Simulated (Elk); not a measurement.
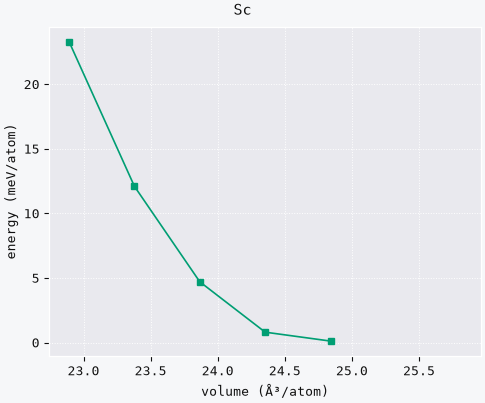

The figure shows the energy against volume for Sc, space group P-1 (No. 2).

Cell as given: a = 3.202 Å, b = 3.216 Å, c = 3.226 Å, α = 61.44°, β = 61.31°, γ = 62.16°; 1 atom.

Computed with Elk 11.2.3 (patched build): all-electron LAPW DFT, no spin polarisation; energies at scaled volumes of the given cell, shape and fractions fixed, counted from the fit's minimum, third-order Birch-Murnaghan fit. Level: PBE.

- k mesh: 10×10×10
- occupations: Fermi–Dirac
- smearing width: 0.05 eV
- potentials: APW+lo converged
- program settings: rgkmax 10

The points at volume 25.33 Å³/atom and 25.81 Å³/atom are left out of the plot. What values does the calculation give there?

```csv
volume (Å³/atom),energy (meV/atom)
25.33,2.41
25.81,7.45
```

Note: shape and atomic fractions are frozen while scaling, which makes layered, chain and framework solids too stiff.

Cost: the PBE single point behind this took 7.2 min on 4 threads of Arm Neoverse V1. The command was `OMP_NUM_THREADS=4 elk`. The host was shared with other jobs.
